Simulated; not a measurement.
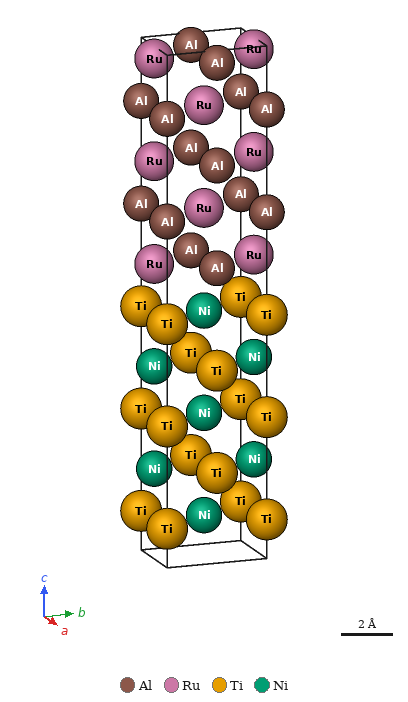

Fig. 1: The starting structure (spheres-only view of the reduced cell, seen slightly off an axis). An atom can appear more than once, as a periodic image.

**Geometry relaxation, with input and output: TiAlNiRu (part 1 of 3)**

System: TiAlNiRu (interface cell, 20 atoms in the cell).
Method: DFT PBEsol, scalar-relativistic, plane waves, PAW, no spin polarisation.

The structure derives from an entry of the Crystallography Open Database. It belongs to a series of runs on one base structure; here: coherent stack.

## The input
```yaml
crystal:
  lattice:
    - [2.976407822, 0.0, 0.0]
    - [0.0, 4.2092763091, 0.0]
    - [0.0, 21.0463815454, 21.0033634782]
  atoms:
    - { symbol: Al, position: [0.0, 0.3809714452, 0.023805711] }
    - { symbol: Ru, position: [0.5, 0.8809714452, 0.023805711] }
    - { symbol: Al, position: [0.0, 0.3799473696, 0.1240105261] }
    - { symbol: Ru, position: [0.5, 0.8799473696, 0.1240105261] }
    - { symbol: Al, position: [0.0, 0.3789232939, 0.2242153412] }
    - { symbol: Ru, position: [0.5, 0.8789232939, 0.2242153412] }
    - { symbol: Al, position: [0.0, 0.3778992182, 0.3244201564] }
    - { symbol: Ru, position: [0.5, 0.8778992182, 0.3244201564] }
    - { symbol: Al, position: [0.0, 0.3768751425, 0.4246249715] }
    - { symbol: Ru, position: [0.5, 0.8768751425, 0.4246249715] }
    - { symbol: Ti, position: [0.0, 0.3768751425, 0.5246249715] }
    - { symbol: Ni, position: [0.5, 0.8768751425, 0.5246249715] }
    - { symbol: Ti, position: [0.0, 0.3778992182, 0.6244201564] }
    - { symbol: Ni, position: [0.5, 0.8778992182, 0.6244201564] }
    - { symbol: Ti, position: [0.0, 0.3789232939, 0.7242153412] }
    - { symbol: Ni, position: [0.5, 0.8789232939, 0.7242153412] }
    - { symbol: Ti, position: [0.0, 0.3799473696, 0.8240105261] }
    - { symbol: Ni, position: [0.5, 0.8799473696, 0.8240105261] }
    - { symbol: Ti, position: [0.0, 0.3809714452, 0.923805711] }
    - { symbol: Ni, position: [0.5, 0.8809714452, 0.923805711] }
basis:
  ecutwfc: 420
kpoints:
  mp_grid: { grid: [12, 8, 2] }
hamiltonian:
  xc: pbesol
scf:
  occupations: { method: gaussian, width: 0.1 }
output:
  forces: true
  stress: true
  eigenvalues: true
  populations: true
  write_density: true
  write_potential: true
  elf: true
  volumetric_format: npy
relax:
  adjacent_minimum: "off"
  f_tol: 0.02
  max_steps: 70
  cell: { fix: [a, b, gamma], stress_tol: 0.15 }
```

Hardware: 4 threads of Intel Xeon @ 2.50GHz (Skylake/Cascade Lake), 32 GiB of memory available, shared host.

Command:
```bash
dft run input.yaml --threads 4 --pin off --max-ram 10240MiB --backend cpu --events-out ev --progress --plain --runs-dir out
```

## What the program printed
```
Warning: crystal.symmetry: narrowed to the stabiliser of the k-point mesh — unitary ops 8 → 4; excluded 4 operations that carry a point of the 12×8×2 mesh (shift [0, 0, 0]) off the mesh (the run samples exactly the mesh kpoints.mp_grid names, as under crystal.symmetry.detect: false, and its converged state has the mesh's symmetry, not the crystal's; ε∞, the Born charges and the force constants of a linear response (`dielectric:` by the response, `phonons.method: dfpt`) are averaged over those of the crystal's operations that the state keeps within a tolerance, where `mesh_tensors`, `unaveraged_element` or `gamma_mean_max_change_ev_ang2` stands beside them; a row that `dielectric.field_direction` solves alone is averaged likewise, with nothing beside; a Γ-centred mesh of equal divisions is mapped onto itself by every operation and keeps the whole group, as does a half-shifted one under kpoints.further_shifts: images)
Engine: dft, x86_64-unknown-linux-gnu
Pseudopotentials: kind: paw
Pseudopotential: Al, paw, valence charge 3, recommended cutoff 420 eV (normal), Al.paw
Pseudopotential: Ru, paw, valence charge 16, recommended cutoff 420 eV (normal), Ru.paw
Pseudopotential: Ti, paw, valence charge 12, recommended cutoff 420 eV (normal), Ti.paw
Pseudopotential: Ni, paw, valence charge 18, recommended cutoff 420 eV (normal), Ni.paw
Functional definition: PBEsol
  exchange = pbesol_x
  correlation = pbesol_c
Crystal: 20 atoms, lattice volume = 263.141 Å³
Basis set: ecut = 420 eV, 5089 PW (Γ), exchange–correlation on 40×60×400 points (8 copies of the dense FFT grid, shifted against one another)
Bands: 147, of which v1, the nominal top of the filled ones, is band 123 counted from 1 (122 counted from 0)
Symmetry: 4 space group operations
k-points: 70 of 192
Non-local potential: Al, projectors of the file, l = 0: 2, l = 1: 2, l = 2: 1
Non-local potential: Ru, projectors of the file, l = 0: 3, l = 1: 2, l = 2: 2, l = 3: 1
Non-local potential: Ti, projectors of the file, l = 0: 3, l = 1: 2, l = 2: 3, l = 3: 1
Non-local potential: Ni, projectors of the file, l = 0: 3, l = 1: 2, l = 2: 3, l = 3: 1
PAW form: soft (Blöchl's): semilocal exchange-correlation on the pseudo side does not see the compensation charge
PAW frozen core: Al, regenerated for the run's functional, and the local potential with it (the file was generated under x = pbe(κ = 0.804, μ = 0.2195149727645171), c = pbe(β = 0.06672455060314922))
PAW frozen core: Ru, regenerated for the run's functional, and the local potential with it (the file was generated under x = pbe(κ = 0.804, μ = 0.2195149727645171), c = pbe(β = 0.06672455060314922))
PAW frozen core: Ti, regenerated for the run's functional, and the local potential with it (the file was generated under x = pbe(κ = 0.804, μ = 0.2195149727645171), c = pbe(β = 0.06672455060314922))
PAW frozen core: Ni, regenerated for the run's functional, and the local potential with it (the file was generated under x = pbe(κ = 0.804, μ = 0.2195149727645171), c = pbe(β = 0.06672455060314922))
PAW one-centre angular grid: Al, 110 points (default); XC on 64 Gauss nodes
PAW one-centre angular grid: Ru, 590 points (default); XC on 64 Gauss nodes
PAW one-centre angular grid: Ti, 590 points (default); XC on 64 Gauss nodes
PAW one-centre angular grid: Ni, 590 points (default); XC on 64 Gauss nodes
Initial density: superposition of atomic densities (neutral atoms: chi_scale 0, normalization atom), corrected by the library's trained network
Initial wavefunctions: pseudopotential atomic-orbital guess
Functional: x = pbesol(κ = 0.804, μ = 0.12345679012345678), c = pbesol(β = 0.046)
SCF iter   1: F=—  HF=-73110.671773 eV  |F-HF|=—  |Δ(HF+E_count)|=         —  Δρ=2.27e-2  dr2=2.54e0  ethr=1.77e-3  ⟨swp⟩=5.5  Hψ=35315  notcnv=0
preconditioner: auto → Kerker (q_TF=auto, 2.696 Å⁻¹)  [metal: Δε(μ)=0.002 eV  Ē_g=4.288 eV  σ=0.100 eV  W_gap=0.01  n_scr=90 (ndim 8)  ℏωp=25.6 eV  f_vac=0.000  D(μ)=19.18/eV (n_scr^D=202)]
SCF iter   2: F=—  HF=-73110.568098 eV  |F-HF|=—  |Δ(HF+E_count)|=   1.04e-1  Δρ=6.05e-3  dr2=6.05e-1  ethr=1.04e-3  ⟨swp⟩=2.0  Hψ=12529  notcnv=0  defer=854
SCF iter   3: F=—  HF=-73110.557127 eV  |F-HF|=—  |Δ(HF+E_count)|=   1.10e-2  Δρ=1.60e-3  dr2=5.94e-2  ethr=2.47e-4  ⟨swp⟩=1.0  Hψ=9401  notcnv=0  defer=859
SCF iter   4: F=—  HF=-73110.556043 eV  |F-HF|=—  |Δ(HF+E_count)|=   1.08e-3  Δρ=5.32e-4  dr2=4.53e-3  ethr=2.43e-5  ⟨swp⟩=1.0  Hψ=9406  notcnv=0  defer=859
SCF iter   5: F=—  HF=-73110.555928 eV  |F-HF|=—  |Δ(HF+E_count)|=   1.14e-4  Δρ=1.64e-4  dr2=2.14e-4  ethr=1.85e-6  ⟨swp⟩=1.4  Hψ=9482  notcnv=0  defer=859
SCF iter   6: F=—  HF=-73110.555915 eV  |F-HF|=—  |Δ(HF+E_count)|=   1.37e-5  Δρ=9.30e-5  dr2=3.36e-5  ethr=8.73e-8  ⟨swp⟩=2.0  Hψ=16404  notcnv=0  defer=859
SCF iter   7: F=—  HF=-73110.555784 eV  |F-HF|=—  |Δ(HF+E_count)|=   1.31e-4  Δρ=3.93e-5  dr2=4.37e-6  ethr=1.37e-8  ⟨swp⟩=2.0  Hψ=12339  notcnv=0  defer=861
SCF iter   8: F=—  HF=-73110.555784 eV  |F-HF|=—  |Δ(HF+E_count)|=   4.63e-7  Δρ=5.24e-6  dr2=2.35e-7  ethr=1.78e-9  ⟨swp⟩=2.0  Hψ=12600  notcnv=0  defer=861
SCF iter   9: F=-73110.555784 eV  HF=-73110.555784 eV  |F-HF|=2.93e-8  |Δ(HF+E_count)|=   1.59e-8  Δρ=1.83e-6  dr2=3.13e-8  ethr=4.08e-11  ⟨swp⟩=11.8  Hψ=71358  notcnv=0
SCF 1 converged in 9 iterations: F = -73110.555784 eV  dr2 = 3.13e-8
  greatest PAW one-centre occupation: 1.001 electrons in one spin orbital (limit 2), on the Ni atom at site 19 (counted from 0), in its partial waves of l = 1
relax step   1: F+E_penalty+E_count = -73110.55578375 eV  Δ(F+E_penalty+E_count) = +0.000e0 eV  max|allowed force component| = 1.209e0 eV/Å  Δτ_max = 0.0000 Å  P = -0.490 GPa  Ω = 263.141 Å³  fix = [a, b, gamma]  reactions: a +0.580, b +0.394 GPa  (9 SCF iters, dr2 threshold 1.00e-7 eV, accepted)
Crystal: 20 atoms, lattice volume = 261.373 Å³
Basis set: ecut = 420 eV, 5059 PW (Γ), exchange–correlation on 40×60×400 points (8 copies of the dense FFT grid, shifted against one another)
Initial density: handed on by an earlier stage of this run
Initial wavefunctions: those handed on with the density
SCF iter   1: F=—  HF=-73110.878062 eV  |F-HF|=—  |Δ(HF+E_count)|=         —  Δρ=1.58e-2  dr2=8.54e0  ethr=3.10e-3  ⟨swp⟩=6.5  Hψ=30350  notcnv=0
preconditioner: auto → Kerker (q_TF=auto, 2.699 Å⁻¹)  [metal: Δε(μ)=0.001 eV  Ē_g=4.379 eV  σ=0.100 eV  W_gap=0.01  n_scr=88 (ndim 8)  ℏωp=25.7 eV  f_vac=0.000  D(μ)=11.87/eV (n_scr^D=114)]
SCF iter   2: F=—  HF=-73110.805851 eV  |F-HF|=—  |Δ(HF+E_count)|=   7.22e-2  Δρ=7.14e-3  dr2=2.53e0  ethr=3.10e-3  ⟨swp⟩=1.0  Hψ=11900  notcnv=0
SCF iter   3: F=—  HF=-73110.776888 eV  |F-HF|=—  |Δ(HF+E_count)|=   2.90e-2  Δρ=2.15e-3  dr2=1.57e-2  ethr=1.03e-3  ⟨swp⟩=1.0  Hψ=9376  notcnv=0  defer=3
SCF iter   4: F=—  HF=-73110.775098 eV  |F-HF|=—  |Δ(HF+E_count)|=   1.79e-3  Δρ=8.48e-4  dr2=1.18e-2  ethr=6.43e-6  ⟨swp⟩=2.0  Hψ=17695  notcnv=0  defer=3
SCF iter   5: F=—  HF=-73110.774661 eV  |F-HF|=—  |Δ(HF+E_count)|=   4.37e-4  Δρ=3.95e-4  dr2=4.49e-3  ethr=4.80e-6  ⟨swp⟩=1.1  Hψ=9376  notcnv=0  defer=3
SCF iter   6: F=—  HF=-73110.774578 eV  |F-HF|=—  |Δ(HF+E_count)|=   8.31e-5  Δρ=8.25e-5  dr2=8.95e-5  ethr=1.83e-6  ⟨swp⟩=1.0  Hψ=9372  notcnv=0  defer=3
SCF iter   7: F=—  HF=-73110.774469 eV  |F-HF|=—  |Δ(HF+E_count)|=   1.09e-4  Δρ=6.75e-5  dr2=6.10e-5  ethr=3.65e-8  ⟨swp⟩=2.3  Hψ=15724  notcnv=0  defer=165
SCF iter   8: F=—  HF=-73110.774468 eV  |F-HF|=—  |Δ(HF+E_count)|=   1.18e-6  Δρ=1.28e-5  dr2=3.69e-6  ethr=2.49e-8  ⟨swp⟩=1.0  Hψ=9372  notcnv=0  defer=165
SCF iter   9: F=-73110.774467 eV  HF=-73110.774468 eV  |F-HF|=9.20e-7  |Δ(HF+E_count)|=   4.51e-8  Δρ=8.94e-6  dr2=9.26e-7  ethr=8.16e-10  ⟨swp⟩=12.6  Hψ=77858  notcnv=0
SCF 2 converged in 9 iterations: F = -73110.774467 eV  dr2 = 9.26e-7
[... from here on the iterations of each SCF are left out, up to the last one ...]
relax step   2: F+E_penalty+E_count = -73110.77446699 eV  Δ(F+E_penalty+E_count) = -2.187e-1 eV  max|allowed force component| = 3.372e-1 eV/Å  Δτ_max = 0.0630 Å  P = +1.041 GPa  Ω = 261.373 Å³  energy of the carried Pulay correction = +4.724e-4 eV  fix = [a, b, gamma]  reactions: a +1.998, b +1.202 GPa  (9 SCF iters, dr2 threshold 2.00e-6 eV, accepted)
Crystal: 20 atoms, lattice volume = 261.349 Å³
preconditioner: auto → Kerker (q_TF=auto, 2.699 Å⁻¹)  [metal: Δε(μ)=0.000 eV  Ē_g=4.396 eV  σ=0.100 eV  W_gap=0.00  n_scr=88 (ndim 8)  ℏωp=25.7 eV  f_vac=0.000  D(μ)=12.07/eV (n_scr^D=114)]
SCF 3 converged in 9 iterations: F = -73110.810011 eV  dr2 = 1.35e-6
relax step   3: F+E_penalty+E_count = -73110.81001066 eV  Δ(F+E_penalty+E_count) = -3.554e-2 eV  max|allowed force component| = 1.378e-1 eV/Å  Δτ_max = 0.0360 Å  P = +1.245 GPa  Ω = 261.349 Å³  energy of the carried Pulay correction = +4.789e-4 eV  fix = [a, b, gamma]  reactions: a +2.491, b +1.083 GPa  (9 SCF iters, dr2 threshold 2.00e-6 eV, accepted)
Crystal: 20 atoms, lattice volume = 261.360 Å³
preconditioner: auto → Kerker (q_TF=auto, 2.699 Å⁻¹)  [metal: Δε(μ)=0.005 eV  Ē_g=4.379 eV  σ=0.100 eV  W_gap=0.03  n_scr=88 (ndim 8)  ℏωp=25.7 eV  f_vac=0.000  D(μ)=15.51/eV (n_scr^D=162)]
SCF 4 converged in 6 iterations: F = -73110.817995 eV  dr2 = 7.33e-7
  Residual-converged pass: ⟨swp⟩=1.0  Hψ=10570  notcnv=0  max |occ|·‖R‖ = 7.1e-9 eV (tolerance 1.0e-8 eV)  dr2=7.33e-7  dr2_onsite=7.32e-8  max |Δocc| = 6.3e-11
relax step   4: F+E_penalty+E_count = -73110.81799516 eV  Δ(F+E_penalty+E_count) = -7.985e-3 eV  max|allowed force component| = 8.056e-2 eV/Å  Δτ_max = 0.0237 Å  P = +1.233 GPa  Ω = 261.360 Å³  energy of the carried Pulay correction = +4.760e-4 eV  fix = [a, b, gamma]  reactions: a +2.523, b +0.975 GPa  (6 SCF iters, dr2 threshold 1.19e-6 eV, accepted)
Crystal: 20 atoms, lattice volume = 261.950 Å³
Basis set: ecut = 420 eV, 5075 PW (Γ), exchange–correlation on 40×60×400 points (8 copies of the dense FFT grid, shifted against one another)
preconditioner: auto → Kerker (q_TF=auto, 2.698 Å⁻¹)  [metal: Δε(μ)=0.012 eV  Ē_g=4.382 eV  σ=0.100 eV  W_gap=0.07  n_scr=88 (ndim 8)  ℏωp=25.7 eV  f_vac=0.000  D(μ)=13.89/eV (n_scr^D=142)]
SCF 5 converged in 8 iterations: F = -73110.820565 eV  dr2 = 2.29e-8
relax step   5: F+E_penalty+E_count = -73110.82056457 eV  Δ(F+E_penalty+E_count) = -2.569e-3 eV  max|allowed force component| = 2.994e-2 eV/Å  Δτ_max = 0.0368 Å  P = +0.792 GPa  Ω = 261.950 Å³  energy of the carried Pulay correction = +3.180e-4 eV  fix = [a, b, gamma]  reactions: a +2.212, b +0.524 GPa  (8 SCF iters, dr2 threshold 4.06e-7 eV, accepted)
Crystal: 20 atoms, lattice volume = 261.544 Å³
Basis set: ecut = 420 eV, 5063 PW (Γ), exchange–correlation on 40×60×400 points (8 copies of the dense FFT grid, shifted against one another)
preconditioner: auto → Kerker (q_TF=auto, 2.699 Å⁻¹)  [metal: Δε(μ)=0.005 eV  Ē_g=4.372 eV  σ=0.100 eV  W_gap=0.03  n_scr=88 (ndim 8)  ℏωp=25.7 eV  f_vac=0.000  D(μ)=16.54/eV (n_scr^D=180)]
the search or the solves at the SCF's close seem to have found levels that the self-consistency loop had missed (the run counts 1). By its estimate they hold under 1e-12 electrons; where the run keeps them, the occupations were computed again with them
SCF 6 converged in 8 iterations: F = -73110.821465 eV  dr2 = 1.35e-8
relax step   6: F+E_penalty+E_count = -73110.82146524 eV  Δ(F+E_penalty+E_count) = -9.007e-4 eV  max|allowed force component| = 5.001e-3 eV/Å  Δτ_max = 0.0111 Å  P = +1.080 GPa  Ω = 261.544 Å³  energy of the carried Pulay correction = +4.266e-4 eV  fix = [a, b, gamma]  reactions: a +2.439, b +0.753 GPa  (8 SCF iters, dr2 threshold 3.24e-7 eV, accepted)
Initial wavefunctions: pseudopotential atomic-orbital guess (no wavefunctions were taken with the density)
iter 1 solved again at ethr=4.16e-7 eV; its pass at ethr=3.10e-3 eV (dr2=1.02e-3 eV) is discarded
SCF iter   1: F=—  HF=-73110.821155 eV  |F-HF|=—  |Δ(HF+E_count)|=         —  Δρ=1.08e-5  dr2=5.38e-8  ethr=4.16e-7  ⟨swp⟩=3.1  Hψ=59220  notcnv=0
eigensolver tolerance schedule: the retry pair's looser diagonalisation over-reported the residual by 18926.70 of it (diagonalisation noise at an unbounded share of the residual, at the tolerance the schedule requests for it); recorded, not acted on — ethr = c·dr2/N_el stays at c = 1.0e-1
preconditioner: auto → Kerker (q_TF=auto, 2.699 Å⁻¹)  [metal: Δε(μ)=0.010 eV  Ē_g=4.381 eV  σ=0.100 eV  W_gap=0.06  n_scr=88 (ndim 8)  ℏωp=25.7 eV  f_vac=0.000  D(μ)=15.24/eV (n_scr^D=162)]
SCF iter   2: F=—  HF=-73110.821053 eV  |F-HF|=—  |Δ(HF+E_count)|=   1.02e-4  Δρ=5.40e-6  dr2=1.87e-8  ethr=2.20e-11  ⟨swp⟩=3.0  Hψ=25433  notcnv=0
SCF iter   3: F=—  HF=-73110.821053 eV  |F-HF|=—  |Δ(HF+E_count)|=   6.53e-9  Δρ=1.24e-6  dr2=8.16e-9  ethr=7.63e-12  ⟨swp⟩=2.0  Hψ=17821  notcnv=0
iter 4 did not close the SCF: its close was put off for the readings that it lacked (scf_convergence_deferred on its scf_iter line)
SCF iter   4: F=-73110.821053 eV  HF=-73110.821053 eV  |F-HF|=1.15e-9  |Δ(HF+E_count)|=  1.31e-10  Δρ=3.85e-7  dr2=1.22e-9  ethr=3.33e-12  ⟨swp⟩=1.0  Hψ=10290  notcnv=0
iter 5 did not close the SCF: its close was put off for the readings that it lacked (scf_convergence_deferred on its scf_iter line)
SCF iter   5: F=-73110.821053 eV  HF=-73110.821053 eV  |F-HF|=4.37e-11  |Δ(HF+E_count)|=  8.73e-11  Δρ=9.39e-8  dr2=7.27e-11  ethr=1.00e-12  ⟨swp⟩=1.0  Hψ=10290  notcnv=0
SCF iter   6: F=-73110.821053 eV  HF=-73110.821053 eV  |F-HF|=0.00e0  |Δ(HF+E_count)|=  1.46e-11  Δρ=5.51e-8  dr2=7.93e-12  ethr=1.00e-12  ⟨swp⟩=4.0  Hψ=46711  notcnv=0
SCF 7 converged in 6 iterations: F = -73110.821053 eV  dr2 = 7.93e-12
relax step   7: F+E_penalty+E_count = -73110.82105301 eV  Δ(F+E_penalty+E_count) = +4.122e-4 eV  max|allowed force component| = 4.971e-3 eV/Å  Δτ_max = 0.0000 Å  P = +1.080 GPa  Ω = 261.544 Å³  fix = [a, b, gamma]  reactions: a +2.440, b +0.753 GPa  stress off target by 4.76e-2 GPa on what of the cell is left free  SCF on the basis re-selected at this cell (its energy is not comparable with the rows above)  (6 SCF iters)
```

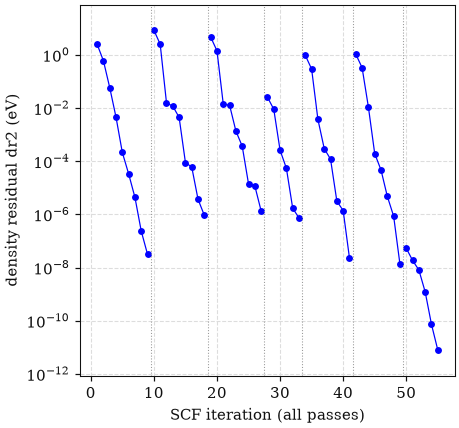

Fig. 2: Convergence of the self-consistent field: density residual dr2 against the SCF iteration. The dotted lines part the SCF passes of the relaxation: geometry steps, rejected trials and re-solves on a re-selected basis. The 7 passes take 6 to 9 iterations each, 55 in all.

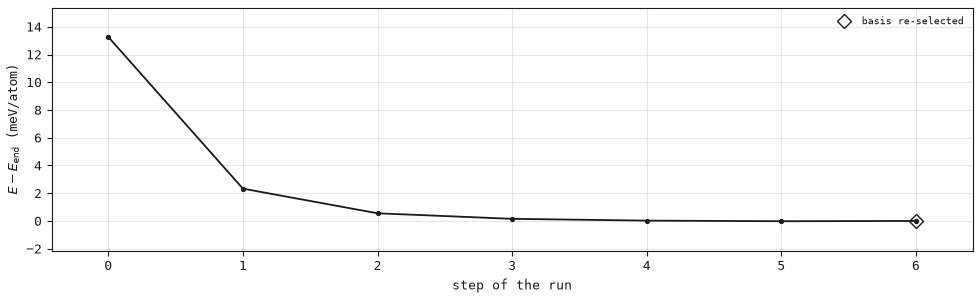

Fig. 3: Progress of the relaxation, step by step (the first geometry is step 0 here and step 1 in the log).

Time and hardware: the PBEsol cell relaxation behind this (20 atoms in its input) took 10 min of wall time on 4 threads of Intel Xeon Platinum 8175M (Skylake/Cascade Lake). The machine was shared, and the program was a development build.
